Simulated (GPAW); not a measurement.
System: AsRu, space group Pnma (No. 62).

Structure:
```cif
data_structure
_symmetry_space_group_name_H-M 'P 1'
_symmetry_Int_Tables_number 1
_cell_length_a 5.7315
_cell_length_b 3.3428
_cell_length_c 6.3687
_cell_angle_alpha 90.000
_cell_angle_beta 90.000
_cell_angle_gamma 90.000
_cell_volume 122.02
loop_
_atom_site_label
_atom_site_type_symbol
_atom_site_fract_x
_atom_site_fract_y
_atom_site_fract_z
_atom_site_occupancy
Ru1 Ru 0.00543 0.75000 0.20446 1
Ru2 Ru 0.99457 0.25000 0.79554 1
Ru3 Ru 0.50543 0.75000 0.29554 1
Ru4 Ru 0.49457 0.25000 0.70446 1
As1 As 0.80378 0.75000 0.56990 1
As2 As 0.19622 0.25000 0.43010 1
As3 As 0.30378 0.75000 0.93010 1
As4 As 0.69622 0.25000 0.06990 1
```

Calculation (GPAW 26.7.0): PAW DFT in plane waves, on a grid or in atomic orbitals, no spin polarisation; energies at scaled volumes of the given cell, shape and fractions fixed, counted from the fit's minimum, third-order Birch-Murnaghan fit. Level: LDA.

- k mesh: 3×5×3
- occupations: Fermi–Dirac
- smearing width: 0.05 eV
- potentials: GPAW PAW data sets (gpaw data 1.2.1)
- wave cutoff: 600 eV
- program settings: basis pw

Predict the energy against volume. The volume takes the values 14.34, 14.64, 14.95, 15.25, 15.56, 15.86, 16.17 Å³/atom.

A third-order Birch–Murnaghan fit gives V0 = 14.70 Å³/atom, B0 = 229 GPa and B′ = 4.9. The energy is 6.69 meV/atom at volume 14.34 Å³/atom and 86.87 meV/atom at 16.17 Å³/atom; the lowest computed point is at volume 14.64 Å³/atom (0.16 meV/atom), and no other minimum shows.

```csv
volume (Å³/atom),energy (meV/atom)
14.34,6.69
14.64,0.16
14.95,2.89
15.25,13.82
15.56,32.01
15.86,56.60
16.17,86.87
```

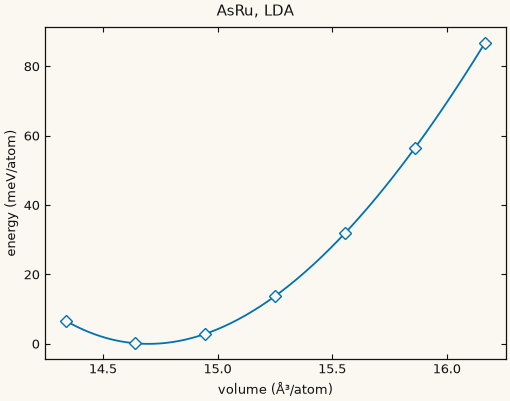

Note: shape and atomic fractions are frozen while scaling, which makes layered, chain and framework solids too stiff.

The LDA equation of state behind this (8 atoms in its input) needed 17 min of wall time on one thread of Arm Neoverse V1. The host was shared with other jobs.
